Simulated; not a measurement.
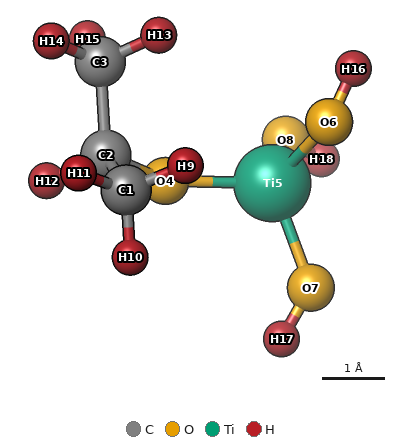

Fig. 1: The input geometry (ball-and-stick view, seen at a tilt; atoms are numbered from 1 in the order of the input). Sticks mark near contacts.

Molecular dynamics of C₃H₁₀O₄Ti (part 1 of 2)

System: C₃H₁₀O₄Ti, SMILES CC(C)[O][Ti]([OH])([OH])[OH].
Method: RKS r2SCAN-rvv10/def2-SVP.

The geometry comes from this level: PBE0-D4/def2-TZVP. Figures and captions count atoms from 1; the log counts them from 0 in places.

**Input file**
```yaml
crystal:
  periodic: [false, false, false]
  atoms:
    - {symbol: C, position_ang: [-0.883921, -1.567799, -0.969153]}
    - {symbol: C, position_ang: [-0.172315, -1.316901, 0.346263]}
    - {symbol: C, position_ang: [1.313584, -1.606235, 0.262974]}
    - {symbol: O, position_ang: [-0.374741, 0.013982, 0.759785]}
    - {symbol: Ti, position_ang: [-0.208565, 1.725273, 0.312884]}
    - {symbol: O, position_ang: [0.686048, 1.857822, -1.253773]}
    - {symbol: O, position_ang: [-1.833867, 2.485805, 0.111797]}
    - {symbol: O, position_ang: [0.726080, 2.567696, 1.612555]}
    - {symbol: H, position_ang: [-0.459835, -0.934605, -1.753279]}
    - {symbol: H, position_ang: [-1.948665, -1.343457, -0.879147]}
    - {symbol: H, position_ang: [-0.777255, -2.612111, -1.271949]}
    - {symbol: H, position_ang: [-0.616634, -1.954276, 1.122364]}
    - {symbol: H, position_ang: [1.772374, -0.986558, -0.512323]}
    - {symbol: H, position_ang: [1.488591, -2.655531, 0.014018]}
    - {symbol: H, position_ang: [1.799421, -1.389564, 1.215911]}
    - {symbol: H, position_ang: [1.589728, 2.137709, -1.403220]}
    - {symbol: H, position_ang: [-2.700818, 2.155646, 0.348684]}
    - {symbol: H, position_ang: [0.563092, 3.434301, 1.987207]}
basis:
  gaussian: {orbitals: def2-SVP}
hamiltonian: {xc: {name: r2SCAN}, dispersion: rvv10}
md: {timestep: 0.5 fs, n_steps: 30, ensemble: nvt_langevin, temperature: 1000, initial_velocities: maxwell_boltzmann, friction: 0.01, seed: 71}
```

Run as:
```bash
dft run in.yaml --threads 4 --pin off --events-out ev --progress --plain --max-ram 66560MiB --backend cuda --devices 0, --max-vram 37GiB
```

**The program's output**
```
Functional definition: r2SCAN+rVV10
  name "r2SCAN+rVV10"
  cite "Furness, Kaplan, Ning, Perdew & Sun, J. Phys. Chem. Lett. 11, 8208 (2020) doi:10.1021/acs.jpclett.0c02405"
  cite "Furness, Kaplan, Ning, Perdew & Sun, J. Phys. Chem. Lett. 11, 9248 (2020) doi:10.1021/acs.jpclett.0c03077"
  cite "Vydrov & Van Voorhis, J. Chem. Phys. 133, 244103 (2010) doi:10.1063/1.3521275"
  cite "Sabatini, Gorni & de Gironcoli, Phys. Rev. B 87, 041108(R) (2013) doi:10.1103/PhysRevB.87.041108"
  cite "Ning et al., Phys. Rev. B 106, 075422 (2022) doi:10.1103/PhysRevB.106.075422"
  parent "r2scan"
  parameter k0 = 0.174
  parameter k1 = 0.065
  parameter a1 = 4.9479
  exchange = r2scan_x(k0 = k0, k1 = k1, a1 = a1)
  correlation = r2scan_c + rvv10(11.95, 0.0093)
2006 factors; their error is unknown
mean field evaluation 1: about -34536.2145 eV, gradient 1.2e2 eV
mean field evaluation 2: about -34099.7111 eV, gradient 4.6e2 eV
mean field evaluation 4: about -34553.5120 eV, gradient 6.9e1 eV
mean field evaluation 8: about -34562.3597 eV, gradient 9.6e-1 eV
mean field evaluation 16: about -34562.2995 eV, gradient 7.4e-3 eV
mean field -34562.29950779 eV, -1270.1410797433 hartree, gradient 6.7e-5 eV, S^2 0.000000; 0 other end points of the search recorded, 0 dependent functions left out
the calculation of the forces begins
reference -34562.29954586 eV, -1270.1410811423 hartree; 41, 41 occupied and 138, 138 virtual orbitals, 2006 factors
md step     0: t =     0.00 fs  T =   944.4 K  F+E_penalty+E_count = -34562.29950779 eV  E_kin = 2.197420 eV  (34 SCF iters)
these checks for a lower state are left out or cut short: starts, cluster_reference, orbital_swaps, neighbouring_geometries, increment
2006 factors; their error is unknown
mean field -34562.23165146 eV, -1270.1385860690 hartree, gradient 1.2e-5 eV, S^2 0.000000; 0 other end points of the search recorded, 0 dependent functions left out
the calculation of the forces begins
reference -34562.23168930 eV, -1270.1385874597 hartree; 41, 41 occupied and 138, 138 virtual orbitals, 2006 factors
md step     1: t =     0.50 fs  T =   912.3 K  F+E_penalty+E_count = -34562.23165146 eV  E_kin = 2.122713 eV  (36 SCF iters)
[... from here on the SCF iterations and repeated set-up lines of each step are left out, up to the last step ...]
md step     2: t =     1.00 fs  T =   811.8 K  F+E_penalty+E_count = -34562.03186131 eV  E_kin = 1.888909 eV  (36 SCF iters)
md step     3: t =     1.50 fs  T =   689.8 K  F+E_penalty+E_count = -34561.77589903 eV  E_kin = 1.604859 eV  (36 SCF iters)
md step     4: t =     2.00 fs  T =   612.2 K  F+E_penalty+E_count = -34561.53702458 eV  E_kin = 1.424482 eV  (36 SCF iters)
md step     5: t =     2.50 fs  T =   531.1 K  F+E_penalty+E_count = -34561.37481104 eV  E_kin = 1.235642 eV  (36 SCF iters)
md step     6: t =     3.00 fs  T =   506.2 K  F+E_penalty+E_count = -34561.33102657 eV  E_kin = 1.177711 eV  (35 SCF iters)
md step     7: t =     3.50 fs  T =   540.3 K  F+E_penalty+E_count = -34561.39770956 eV  E_kin = 1.257048 eV  (35 SCF iters)
md step     8: t =     4.00 fs  T =   570.1 K  F+E_penalty+E_count = -34561.54040174 eV  E_kin = 1.326370 eV  (36 SCF iters)
md step     9: t =     4.50 fs  T =   687.4 K  F+E_penalty+E_count = -34561.70489692 eV  E_kin = 1.599309 eV  (36 SCF iters)
md step    10: t =     5.00 fs  T =   761.7 K  F+E_penalty+E_count = -34561.81544783 eV  E_kin = 1.772175 eV  (36 SCF iters)
md step    11: t =     5.50 fs  T =   797.7 K  F+E_penalty+E_count = -34561.81088456 eV  E_kin = 1.856076 eV  (36 SCF iters)
md step    12: t =     6.00 fs  T =   708.2 K  F+E_penalty+E_count = -34561.69058118 eV  E_kin = 1.647691 eV  (34 SCF iters)
md step    13: t =     6.50 fs  T =   690.1 K  F+E_penalty+E_count = -34561.51573300 eV  E_kin = 1.605674 eV  (35 SCF iters)
md step    14: t =     7.00 fs  T =   646.9 K  F+E_penalty+E_count = -34561.36892961 eV  E_kin = 1.505030 eV  (35 SCF iters)
md step    15: t =     7.50 fs  T =   634.1 K  F+E_penalty+E_count = -34561.31055040 eV  E_kin = 1.475307 eV  (36 SCF iters)
md step    16: t =     8.00 fs  T =   668.1 K  F+E_penalty+E_count = -34561.32385552 eV  E_kin = 1.554463 eV  (36 SCF iters)
md step    17: t =     8.50 fs  T =   669.2 K  F+E_penalty+E_count = -34561.36429974 eV  E_kin = 1.557037 eV  (36 SCF iters)
md step    18: t =     9.00 fs  T =   659.3 K  F+E_penalty+E_count = -34561.42199537 eV  E_kin = 1.534025 eV  (36 SCF iters)
md step    19: t =     9.50 fs  T =   715.1 K  F+E_penalty+E_count = -34561.48905578 eV  E_kin = 1.663883 eV  (38 SCF iters)
md step    20: t =    10.00 fs  T =   719.4 K  F+E_penalty+E_count = -34561.54434338 eV  E_kin = 1.673702 eV  (35 SCF iters)
md step    21: t =    10.50 fs  T =   726.0 K  F+E_penalty+E_count = -34561.56572763 eV  E_kin = 1.689137 eV  (35 SCF iters)
md step    22: t =    11.00 fs  T =   704.7 K  F+E_penalty+E_count = -34561.53475877 eV  E_kin = 1.639523 eV  (36 SCF iters)
md step    23: t =    11.50 fs  T =   663.8 K  F+E_penalty+E_count = -34561.46022869 eV  E_kin = 1.544530 eV  (35 SCF iters)
md step    24: t =    12.00 fs  T =   625.5 K  F+E_penalty+E_count = -34561.37024373 eV  E_kin = 1.455276 eV  (35 SCF iters)
md step    25: t =    12.50 fs  T =   600.9 K  F+E_penalty+E_count = -34561.28999408 eV  E_kin = 1.397993 eV  (35 SCF iters)
md step    26: t =    13.00 fs  T =   585.0 K  F+E_penalty+E_count = -34561.23306310 eV  E_kin = 1.361180 eV  (35 SCF iters)
md step    27: t =    13.50 fs  T =   583.5 K  F+E_penalty+E_count = -34561.19571664 eV  E_kin = 1.357627 eV  (35 SCF iters)
md step    28: t =    14.00 fs  T =   590.7 K  F+E_penalty+E_count = -34561.17295539 eV  E_kin = 1.374292 eV  (35 SCF iters)
md step    29: t =    14.50 fs  T =   597.8 K  F+E_penalty+E_count = -34561.15320829 eV  E_kin = 1.390841 eV  (35 SCF iters)
these checks for a lower state are left out or cut short: starts, cluster_reference, orbital_swaps, neighbouring_geometries, increment
2006 factors; their error is unknown
mean field evaluation 256: about -34561.1433 eV, gradient 3.0e-1 eV
mean field -34561.14353608 eV, -1270.0985985665 hartree, gradient 1.8e-5 eV, S^2 0.000000; 0 other end points of the search recorded, 0 dependent functions left out
the calculation of the forces begins
reference -34561.14357424 eV, -1270.0985999689 hartree; 41, 41 occupied and 138, 138 virtual orbitals, 2006 factors
2006 factors; their error is unknown
mean field -34561.14353608 eV, -1270.0985985665 hartree, gradient 2.5e-5 eV, S^2 0.000000; 1 other end points of the search recorded, 0 dependent functions left out
the calculation of the forces begins
reference -34561.14357424 eV, -1270.0985999689 hartree; 41, 41 occupied and 138, 138 virtual orbitals, 2006 factors
md step    30: t =    15.00 fs  T =   592.2 K  F+E_penalty+E_count = -34561.14353608 eV  E_kin = 1.377863 eV  (37 SCF iters)
```

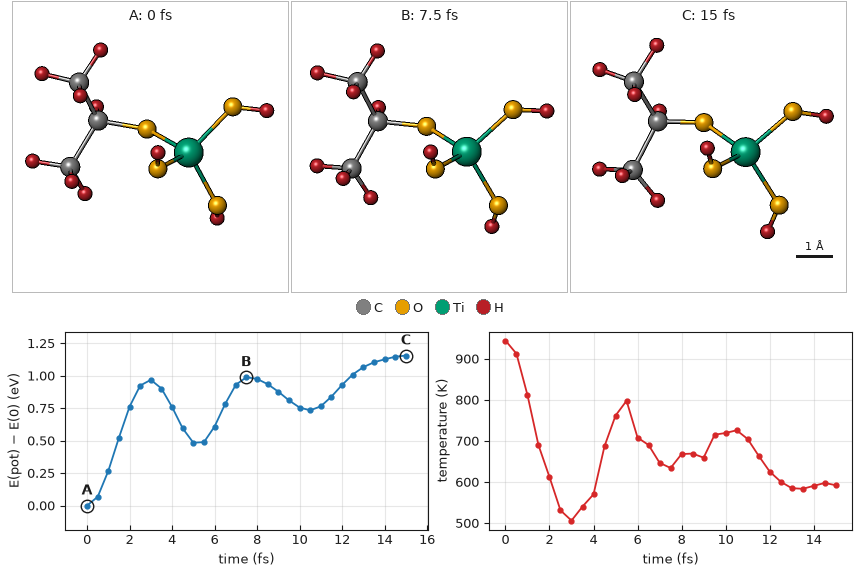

Fig. 2: Frames of the molecular dynamics (ball-and-stick, seen at a tilt) above the curves, on which the letters mark them. The trajectory kept here has 31 frames over 15 fs. The temperature starts at 944 K, ranges from 506 to 944 K and averages 646 K over the second half. The potential energy ends 1.156 eV above its first value. After an unweighted best fit of the last frame on the first, the root-mean-square displacement is 0.27 Å, and H10 has moved furthest (0.55 Å).

```
Total energy: -34561.14357424 eV, -1270.0985999689 hartree
Atom 0 at    -0.932715    -1.405600    -0.986352 Å, force    -1.700265    -1.816291     0.756521 eV/Å
Atom 1 at    -0.123126    -1.238946     0.302541 Å, force     0.527280    -2.456223    -0.343880 eV/Å
Atom 2 at     1.364332    -1.677680     0.169533 Å, force    -0.375867    -0.204366     3.587836 eV/Å
Atom 3 at    -0.112027     0.008427     0.769481 Å, force    -0.309032     2.081675     0.909102 eV/Å
Atom 4 at    -0.217009     1.681053     0.321285 Å, force    -0.770022     2.775048    -1.749881 eV/Å
Atom 5 at     0.659298     1.809834    -1.334040 Å, force    -4.877339    -0.438378     1.674899 eV/Å
Atom 6 at    -1.898685     2.531105     0.259547 Å, force     2.914096    -0.511633     0.677470 eV/Å
Atom 7 at     0.625348     2.633498     1.558075 Å, force     0.350742     0.010973     0.360042 eV/Å
Atom 8 at    -0.304309    -1.105317    -1.811157 Å, force     0.128837     0.023843    -0.911789 eV/Å
Atom 9 at    -1.879656    -0.761482    -0.970665 Å, force     1.044471    -0.704456     0.066088 eV/Å
Atom 10 at    -1.293441    -2.553910    -1.041913 Å, force     0.891175     2.468952    -0.291041 eV/Å
Atom 11 at    -0.637386    -1.794013     1.084429 Å, force    -0.090198    -0.958798     0.409370 eV/Å
Atom 12 at     1.789596    -1.068278    -0.609323 Å, force     0.740439     0.104467    -0.619493 eV/Å
Atom 13 at     1.469802    -2.763239     0.111056 Å, force     0.050392    -0.250305    -0.899605 eV/Å
Atom 14 at     1.905080    -1.492848     1.231704 Å, force    -1.106056     0.140672    -2.323523 eV/Å
Atom 15 at     1.554584     1.857670    -1.426501 Å, force     4.189368     0.275596    -0.463390 eV/Å
Atom 16 at    -2.695057     2.236728    -0.127038 Å, force    -1.609971    -0.581854    -0.751431 eV/Å
Atom 17 at     0.237851     3.339679     2.091668 Å, force     0.001952     0.041078    -0.087298 eV/Å
Dipole moment:    -0.088267    -0.298719     0.047416 e Å
```

**Trajectory as extended XYZ (Å, eV, eV/Å), 12 of the 31 frames kept, from step=0 to step=30**
```
18
Properties=species:S:1:pos:R:3:forces:R:3 step=0 time_fs=0.0 energy=-34562.29951 temperature=944.4
C    -0.8839   -1.5678   -0.9692    0.0554  -0.0081   0.1161
C    -0.1723   -1.3169    0.3463    0.0699   0.1029  -0.1130
C     1.3136   -1.6062    0.2630   -0.1286  -0.0114   0.0127
O    -0.3747    0.0140    0.7598   -0.0367   0.0621   0.0766
Ti   -0.2086    1.7253    0.3129   -0.0049   0.3222  -0.0063
O     0.6860    1.8578   -1.2538   -0.4173  -0.1360   0.1331
O    -1.8339    2.4858    0.1118    0.4890   0.0794  -0.0805
O     0.7261    2.5677    1.6126   -0.0063  -0.4219  -0.2612
H    -0.4598   -0.9346   -1.7533    0.1293   0.2107  -0.2134
H    -1.9487   -1.3435   -0.8791   -0.3121   0.0762   0.0229
H    -0.7773   -2.6121   -1.2719    0.0167  -0.3005  -0.1017
H    -0.6166   -1.9543    1.1224   -0.1386  -0.2274   0.2448
H     1.7724   -0.9866   -0.5123    0.1177   0.2171  -0.2172
H     1.4886   -2.6555    0.0140    0.0688  -0.2998  -0.0695
H     1.7994   -1.3896    1.2159    0.1459   0.0683   0.2774
H     1.5897    2.1377   -1.4032    0.3586   0.0856  -0.0436
H    -2.7008    2.1556    0.3487   -0.3240  -0.1484   0.0982
H     0.5631    3.4343    1.9872   -0.0828   0.3291   0.1243
18
Properties=species:S:1:pos:R:3:forces:R:3 step=3 time_fs=1.5 energy=-34561.77590 temperature=689.8
C    -0.8908   -1.5439   -0.9647   -0.2513  -2.4385  -0.3697
C    -0.1754   -1.3144    0.3446    1.0675   1.2641  -1.1503
C     1.3085   -1.6132    0.2568    0.3724   1.3256   2.7068
O    -0.3479    0.0303    0.7642   -0.2126  -1.0080   0.2087
Ti   -0.2074    1.7144    0.3152   -0.1540   1.3231  -0.3969
O     0.6824    1.8526   -1.2621    2.7426   0.7113  -0.3994
O    -1.8384    2.4922    0.1237   -1.8036  -0.9323   0.3870
O     0.7144    2.5730    1.6057    0.0466  -0.0757   0.0190
H    -0.4377   -0.9800   -1.7645    0.3141   0.5954  -0.5608
H    -1.9575   -1.2893   -0.8910   -0.0461   0.0338   0.0119
H    -0.8185   -2.6737   -1.2823   -0.1619   1.8177   0.6021
H    -0.5980   -1.9372    1.0819   -0.8466  -1.0515   1.4710
H     1.8147   -1.0479   -0.4843    0.3861   1.2097  -1.1532
H     1.4960   -2.6084   -0.0143    0.2341  -2.1180  -0.1766
H     1.8528   -1.3603    1.2541   -0.9421  -0.5572  -1.3744
H     1.6699    2.1283   -1.4341   -2.9144  -0.8242   0.5926
H    -2.7789    2.1487    0.3004    2.2050   0.7250  -0.3734
H     0.5345    3.4282    2.0138   -0.0356  -0.0003  -0.0442
18
Properties=species:S:1:pos:R:3:forces:R:3 step=5 time_fs=2.5 energy=-34561.37481 temperature=531.1
C    -0.8941   -1.5307   -0.9625   -0.7189  -2.9281  -0.6204
C    -0.1744   -1.3126    0.3433    1.3040   1.6134  -1.3955
C     1.3070   -1.6171    0.2535    0.5950   1.7212   3.3676
O    -0.3314    0.0405    0.7654   -0.2866  -1.7451   0.3131
Ti   -0.2066    1.7075    0.3168   -0.2455   2.0138  -0.6804
O     0.6807    1.8483   -1.2672    3.2876   0.7796  -0.4729
O    -1.8413    2.4967    0.1321   -2.3766  -1.2558   0.3607
O     0.7062    2.5771    1.6006    0.0437   0.3105   0.2981
H    -0.4203   -1.0083   -1.7785    0.2874   0.6540  -0.5258
H    -1.9708   -1.2527   -0.8982    0.4307  -0.0557  -0.0118
H    -0.8515   -2.6931   -1.2835   -0.1397   2.3462   0.8091
H    -0.5951   -1.9326    1.0724   -0.9922  -1.1995   1.7428
H     1.8430   -1.0807   -0.4781    0.4094   1.5620  -1.3938
H     1.5064   -2.5940   -0.0335    0.2353  -2.7062  -0.1574
H     1.8743   -1.3499    1.2646   -1.2568  -0.7676  -1.7730
H     1.6922    2.1128   -1.4488   -3.5136  -0.9229   0.7362
H    -2.8087    2.1446    0.2629    2.8998   0.9567  -0.3454
H     0.5174    3.4289    2.0309    0.0370  -0.3763  -0.2511
```

Cost: the run behind this (18 atoms in its input) took 48 s on one NVIDIA H100 GPU, with 4 threads of AMD EPYC 7R13. The host and GPU were shared, so the time is rough. The program was a development build.
